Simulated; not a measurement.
# Sb_Zn (−1) in a 72-atom cell of ZnO (P6_3mc), part 2 of 2

Wanted: the geometry of Sb_Zn at charge −1 in ZnO (P6_3mc), and the states that it brings. We take a cell of 72 host atoms with 1 Zn taken out and 1 Sb put in.

Plane-wave PAW DFT, r2SCAN; relaxation and single points of a defect supercell at fixed charge in a uniform background.

So far: Starting point; Geometry, r2SCAN.

## 2. Geometry, r2SCAN (continued)

Level of this step: plane-wave PAW DFT, r2SCAN; relaxation of all atoms of a defect supercell at fixed charge in a uniform background; PAW set soft_1.

The steps of the relaxation:

```
step  energy less that of the first step (eV)  largest force component (eV/Å)
   1                                   0.0000                          3.0114
   2                                  -1.6627                          1.4581
   3                                  -2.3802                          0.2777
   4                                  -2.4921                          0.2127
   5                                  -2.5178                          0.2704
   6                                  -2.5066                          0.7374
   7                                  -2.5538                          0.1716
   8                                  -2.5705                          0.1186
   9                                  -2.5840                          0.1325
  10                                  -2.5924                          0.0781
  11                                  -2.5933                          0.1069
  12                                  -2.5960                          0.0863
  13                                  -2.5967                          0.0226
  14                                  -2.5969                          0.0032
```

Relaxation step 6 was tried and not accepted.

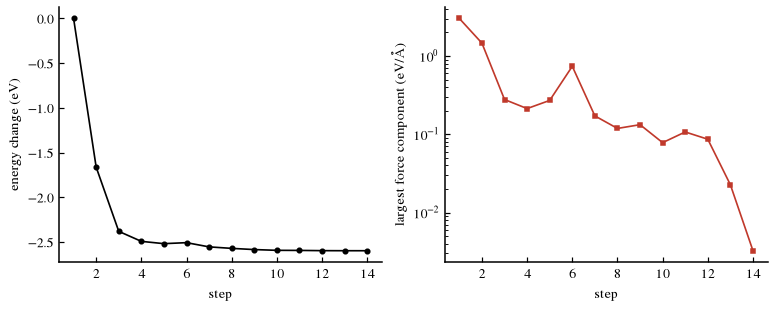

Energy and largest force along the relaxation.

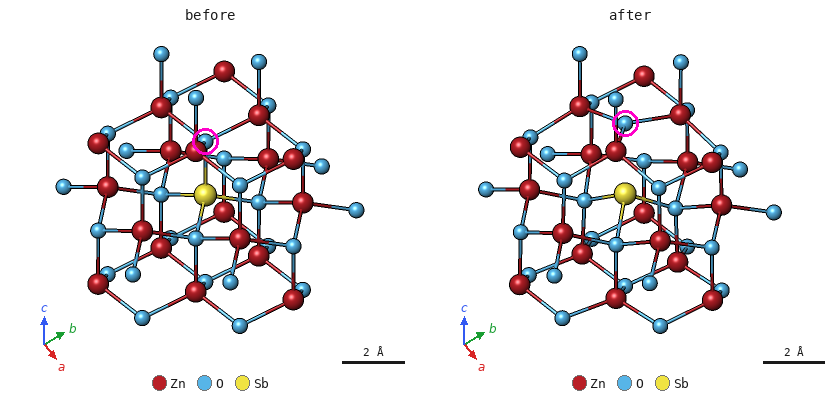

Before and after: the atoms that start within 5 Å of the centre. O40, which moves most, is ringed if it is among them.

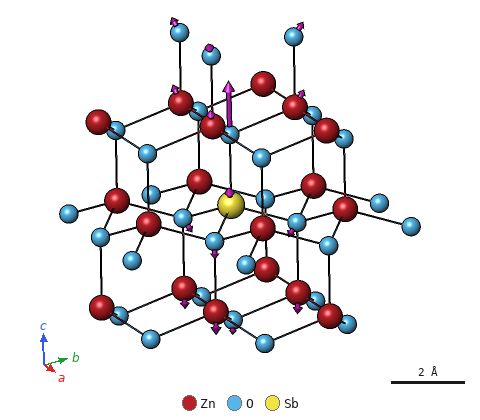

Displacements in the relaxation from the typed sites near the centre, exaggerated, the mean shift taken out; the longest in the cell stands for 0.79 Å.

The atoms that moved most (Å, from the sites as typed, ahead of the random displacement, the mean shift of all atoms taken out):

```
atom      dx      dy      dz  length
 O40  -0.021  -0.001   0.793   0.794
Zn33   0.001  -0.002  -0.222   0.222
Zn34  -0.015   0.000  -0.196   0.197
Sb38   0.083  -0.039   0.173   0.196
Zn41  -0.006  -0.008  -0.194   0.194
 O15  -0.101  -0.051   0.139   0.179
 Zn9  -0.002   0.006  -0.178   0.178
Zn13  -0.083  -0.045   0.144   0.173
```

The largest force component ends at 0.0033 eV/Å, within the tolerance of 0.02 eV/Å. The energy fell by 2.60 eV, counted from the randomly displaced start.

Neighbours of Sb38 at the end:

```
atom  distance (Å)
 O35         2.044
 O43         2.057
 O11         2.063
 O40         2.600
Zn37         3.169
Zn62         3.201
Zn30         3.209
Zn70         3.241
 Zn6         3.251
Zn45         3.252
Zn13         3.272
```

## 3. Single point

Defect states can disperse in a cell of this size, so the energy is taken again at a 2×2×2 shifted mesh, on the relaxed structure. This run also reports how far each state near the gap is spread.

The sampling is now a 2×2×2 shifted mesh.

Input file qm1.point/input.yaml:

```yaml
crystal:
  checkpoint: "../qm1.relax.run"
  host: checkpoint
total_charge: -1
basis:
  ecutwfc: 500
  xc_grid: 2
hamiltonian:
  xc: r2scan
  pseudopotentials: { kind: paw, paw: { folder: soft_1 } }
kpoints:
  mp_grid: { grid: [2, 2, 2], shift: [0.5, 0.5, 0.5] }
scf:
  occupations: { method: fermi_dirac, width: 0.01 }
  max_iter: 100
output:
  forces: true
  eigenvalues: true
  charged_corrections:
    epsilon: [5.3, 5.3, 5.34]
    static_epsilon: [10.07, 10.07, 10.93]
    defect_position: [0.444444, 0.555556, 0.500209]
  eigenstates: { localisation: true }
  populations: true
  band_densities: [{ bands: [v1, v1] }, { bands: [c1, c1] }]
  write_density: true
  write_potential: true
  volumetric_format: npy
  elf: true
checkpoint:
  read: "../qm1.relax.run"
  write: "../qm1.point.run"
  compress: false
  write_wavefunctions: false
  write_every: 100000
```

On the command line:

```
> dft run input.yaml --threads 4 --pin off --max-ram 15073MiB --backend cpu --events-out ev --progress --plain --runs-dir out
```

Numbers of over 12 decimals in the logs are rounded to 6 here.

Log:

```text
[...]
crystal.checkpoint: the structure is that of <dir>, a `relax` run, at its step 14: its result, under r2scan at a charge of -1 e; 72 atoms read, 0 with a starting moment; crystal.structure_sha256 for this input is
[...]
Crystal: 72 atoms, lattice volume = 850.248 Å³
Basis set: ecut = 500 eV, 21561 PW (Γ), exchange–correlation on 144×144×160 points (8 copies of the dense FFT grid, shifted against one another)
Bands: 398, of which v1, the nominal top of the filled ones, is band 326 counted from 1 (325 counted from 0)
Symmetry: 1 space group operations
[...]
k-points: 4 of 8 (time reversal used)
[...]
Stability of the state it starts from, as read at its close in the unpolarized treatment: not read negative (Ritz values of 1 − χ₀K, real part plus size of imaginary part, from 1.0 to 1.6, by its mixing steps under no symmetry)
[...]
SCF iter   9: F=-143378.028958 eV  HF=-143378.028958 eV  |F-HF|=1.28e-8  |Δ(HF+E_count)|=   1.31e-8  Δρ=1.84e-6  dr2=2.49e-8  dr2_τ=1.77e-9  ethr=1.53e-11  ⟨swp⟩=9.8  Hψ=11259  notcnv=0
SCF 1 converged in 9 iterations: F = -143378.028958 eV  dr2 = 2.49e-8
[...]
SCF converged after 9 iterations
Free energy (F): -143378.028958 eV
[...]
Internal energy: -143378.028958 eV  (E = F + TS)
E sigma→0 (E₀):  -143378.028958 eV
Fermi energy:    10.037516 eV
[...]
--- Forces (eV/Å), atoms counted from 1 ---
  atom   1  Zn     0.03823239    -0.00462777    -0.04870237
  atom   2  Zn     0.03901356     0.01677007    -0.01049103
  [... 3 atoms left out ...]
  atom   6  Zn    -0.01089215    -0.08300204    -0.00077898
  [... 4 atoms left out ...]
  atom  11  O      0.19673378    -0.06695615     0.13855983
  [... 2 atoms left out ...]
  atom  14  Zn    -0.04765619     0.06764109     0.04565401
  [... 20 atoms left out ...]
  atom  35  O     -0.14749151     0.05226274     0.07970469
  [... 2 atoms left out ...]
  atom  38  Sb    -0.18766180     0.08028864    -0.26151011
  [... 1 atom left out ...]
  atom  40  O      0.03715480     0.03002540    -0.03944806
  [... 2 atoms left out ...]
  atom  43  O      0.10659371    -0.09284789     0.18112791
  [... 2 atoms left out ...]
  atom  46  Zn    -0.06270822     0.02359742     0.00334572
  [... 15 atoms left out ...]
  atom  62  Zn     0.07737409    -0.03601821     0.00786203
  [... 7 atoms left out ...]
  atom  70  Zn     0.04463031     0.04195914    -0.05013979
  [... 2 atoms left out ...]
  max |Σ_I F_I| component: 1.25e-2 eV/Å
[...]
F Makov-Payne    = n/a  (the rows are of the electrons' constant alone; dft place-levels tells what screens the charge)
[...]
--- Band table (eV) ---
[...]
[... further k-points left out ...]
--- Löwdin populations: 72 sites ---
  site symbol       q [e]
     0     Zn     10.5454
     1     Zn     10.5419
  [... 3 atoms left out ...]
     5     Zn     10.5732
  [... 4 atoms left out ...]
    10      O      7.1173
  [... 2 atoms left out ...]
    13     Zn     10.5545
  [... 20 atoms left out ...]
    34      O      7.1162
  [... 2 atoms left out ...]
    37     Sb     13.8057
  [... 1 atom left out ...]
    39      O      7.2684
  [... 2 atoms left out ...]
    42      O      7.1154
  [... 2 atoms left out ...]
    45     Zn     10.5542
  [... 15 atoms left out ...]
    61     Zn     10.5511
  [... 7 atoms left out ...]
    69     Zn     10.5722
  [... 2 atoms left out ...]
  spilling = 0.009164 (of n_electrons = 652.000000)
--- Band densities, each state counted as filled ---
  window                                       electrons  max residual (eV)  cut levels
  bands: [v1, v1]                               2.000000             1.8e-9           0
  bands: [c1, c1]                               2.000000             1.4e-4           0
```

The job ended after 3.1 min (4 threads of Arm Neoverse V2, shared host; peak memory 7.5 GiB; 12 min of CPU time).

Under r2SCAN at a 2×2×2 shifted mesh the largest force component on this structure is 0.26 eV/Å, so it isn't at rest in these settings.

States next to the filling edge at the first k-point, on the run's own zero (eigenstates.tsv). The participation number counts the atoms that a state is spread over, of 72; bands count from 0.

```
spin  band  energy (eV)  occupation  participation  largest share on  share
both   320        6.817        2.00           49.3               O39   0.05
both   321        6.832        2.00           43.6               O47   0.05
both   322        6.907        2.00           53.1               O15   0.05
both   323        7.047        2.00           41.2               O39   0.06
both   324        7.466        2.00            7.7               O40   0.30
both   325        9.719        2.00           51.4              Sb38   0.07
both   326       10.355        0.00           32.2              Sb38   0.12
both   327       10.506        0.00           27.1              Sb38   0.15
both   328       11.037        0.00           48.5              Sb38   0.07
both   329       11.122        0.00           38.3              Sb38   0.11
both   330       11.191        0.00           25.8              Sb38   0.16
```

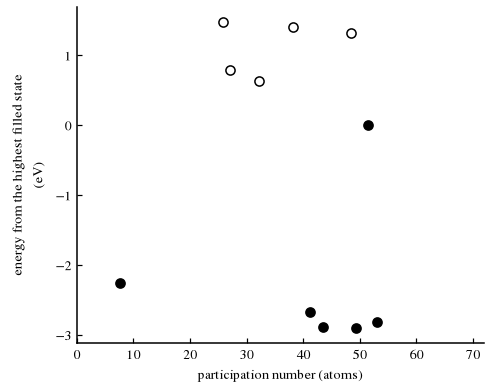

States next to the filling edge at the first k-point: energy against spread. Filled marks are occupied, open marks empty.

Under r2SCAN at the first k-point of a 2×2×2 shifted mesh, the highest filled state is spread over 51 of 72 atoms, and the lowest empty one, 0.64 eV above it, is spread over 32 of 72 atoms.

Valence electrons by atom (Löwdin), nearest atoms first, with the excess over far atoms of the same element, which can also hold differences between inequivalent host sites (the log counts sites from 0):

```
atom  distance from the centre (Å)  electrons  excess
Sb38                          0.20     13.806       -
 O11                          1.94      7.117  -0.210
 O43                          1.94      7.115  -0.212
 O35                          2.06      7.116  -0.211
 O40                          2.77      7.268  -0.059
 Zn6                          3.24     10.573   0.026
Zn70                          3.24     10.572   0.025
Zn46                          3.24     10.554   0.007
```

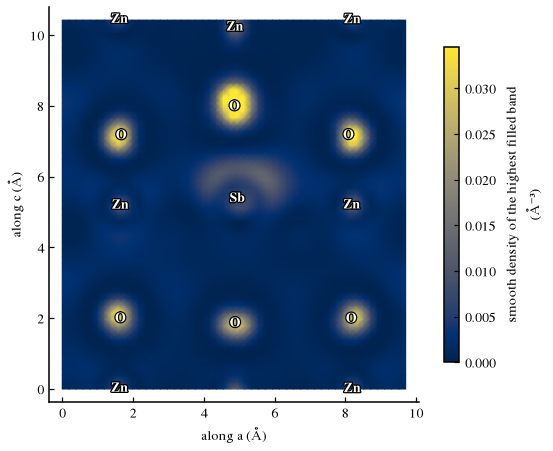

Smooth density of the highest filled band in the ac plane at fractional y = 0.556, through the centre, with atoms of Zn and O and Sb within 0.45 Å of it.

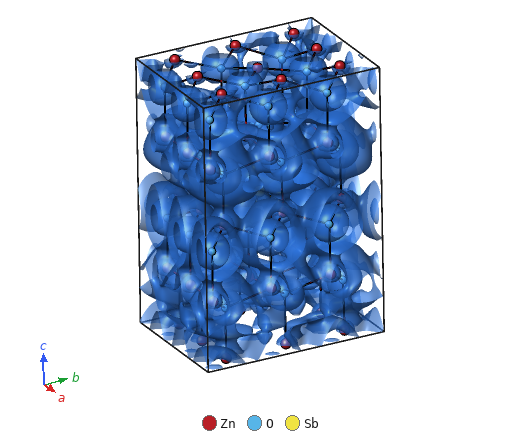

Surface of smooth density of the highest filled band = 0.0019 Å⁻³, which holds about 70 % of the integral of its size.

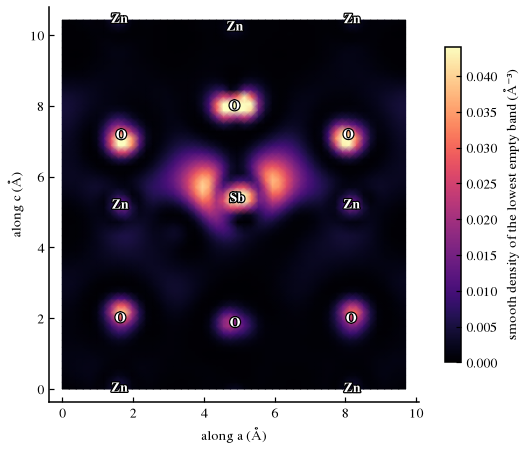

Smooth density of the lowest empty band in the ac plane at fractional y = 0.556, through the centre, with atoms of Zn and O and Sb within 0.45 Å of it.

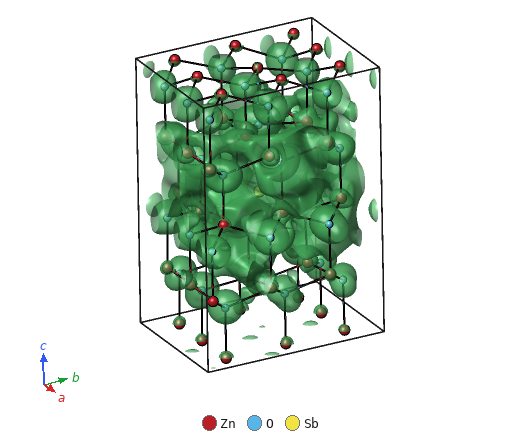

Surface of smooth density of the lowest empty band = 0.0022 Å⁻³, which holds about 70 % of the integral of its size.

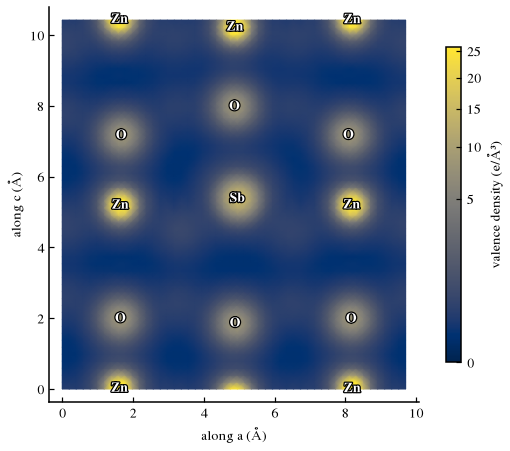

Valence density in the ac plane at fractional y = 0.556, through the centre, with atoms of Zn and O and Sb within 0.45 Å of it. It is the smooth field of the valence electrons, not physical close to the nuclei. The colour scale is stretched toward low values.

## 4. Outcome

```yaml
charge: −1
total_moment: none, the run has no spin polarisation
energy_gained_in_the_first_finished_relaxation_of_this_state_as_set_up: 2.60 eV, from the randomly displaced start
largest_displacement_from_the_ideal_sites: 0.79 Å
neighbours_of_sb38: O 2.04, O 2.06, O 2.06, O 2.60, Zn 3.17, Zn 3.20, Zn 3.21, Zn 3.24, Zn 3.25, Zn 3.25 Å
move_of_sb38_off_its_site: 0.20 Å
highest_filled_state_at_the_first_k_point: spread over 51 of 72 atoms
lowest_empty_state_at_the_first_k_point: 0.64 eV above it, spread over 32 of 72 atoms
```

In words: At charge −1 the cell relaxes by 2.60 eV from its start (a figure that depends in part on that start) in its first finished relaxation; after the last one (r2SCAN) atoms stand up to 0.79 Å from the ideal sites; at the first k-point the highest filled state is spread over 51 of 72 atoms and the lowest empty one lies 0.64 eV above it. The energy fell by 2.597 eV from the randomly displaced start; against the sites as typed, O40 ends farthest off, by 0.79 Å, once the mean shift is taken out. What this leaves open: r2SCAN makes the gap too small and tends to spread out bound carriers; spin–orbit coupling, which can matter with heavy atoms, is left out; force components of up to 0.26 eV/Å remain in a run at the final settings.

[Logs are printed without paths, hosts, clocks, repeated set-up lines and the standing remarks that a program may print on its own settings, such as how far it seeks lower states.]

[Hosts, paths, dates, database ids (printed as entryN), source tags and the programs' standing remarks are cut or masked in the printed files.]

[A defect's name tells the site on which it was built; relaxed atoms can leave that site.]

[For some hosts the program warned that the k-mesh of the response run may be too coarse for force constants and the static dielectric constant; such warnings are not shown here.]
